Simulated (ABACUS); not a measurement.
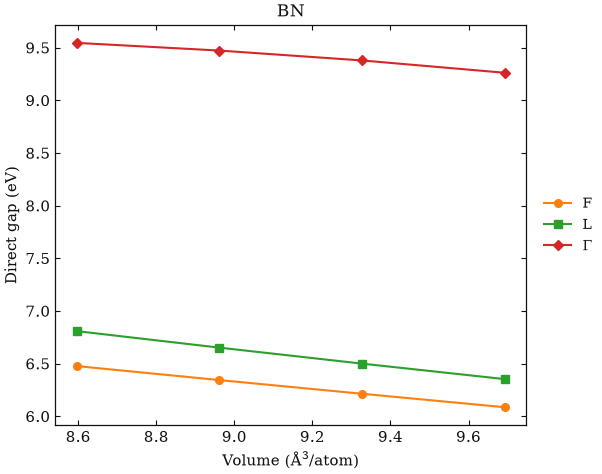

Direct gap at each named k point. In reduced coordinates of the cell that was run, F is (0.5, 0.5, 0) and L is (0.5, 0, 0).

System: BN, space group R3m (No. 160), 2 atoms in the primitive cell. The cell is scaled at fixed shape and fractional positions. At 9.33 Å³/atom, a = 2.519 Å, c = 10.186 Å (hexagonal axes). Computed with ABACUS 3.10.1: HLE16, SG15 ONCV 1.2 PBE, no spin polarisation, no spin-orbit coupling, 10×10×10 k mesh, 1143 eV cutoff, Fermi-Dirac smearing of 0.05 eV.

> How does each gap move from 8.60 Å³/atom to 9.69 Å³/atom?

F falls by 0.40 eV, L falls by 0.46 eV and Γ falls by 0.28 eV.

> What are the deformation potentials dE/d ln V?

Straight lines against ln V have slopes of −3.3 eV at F, −3.8 eV at L and −2.4 eV at Γ.

The values:
```csv
volume,F (eV),L (eV),Γ (eV)
8.60 Å³/atom,6.48,6.81,9.54
8.96 Å³/atom,6.34,6.65,9.47
9.33 Å³/atom,6.21,6.50,9.38
9.69 Å³/atom,6.08,6.35,9.26
```

The smallest gap over all k points computed is 5.42, 5.34, 5.26 and 5.18 eV in turn; it lies up to 1.06 eV under the lowest value plotted. The potentials were made for a functional far from this one. The potentials were made for another functional. The usual form of BN is layered hexagonal.

Time and hardware: 4 timed runs behind this (HLE16 equation of state; inputs of 2 atoms) took 5.4 to 6.9 s of wall time each, on 4 MPI ranks of AMD EPYC 9R45 (Zen 5). The hosts were shared with other jobs.
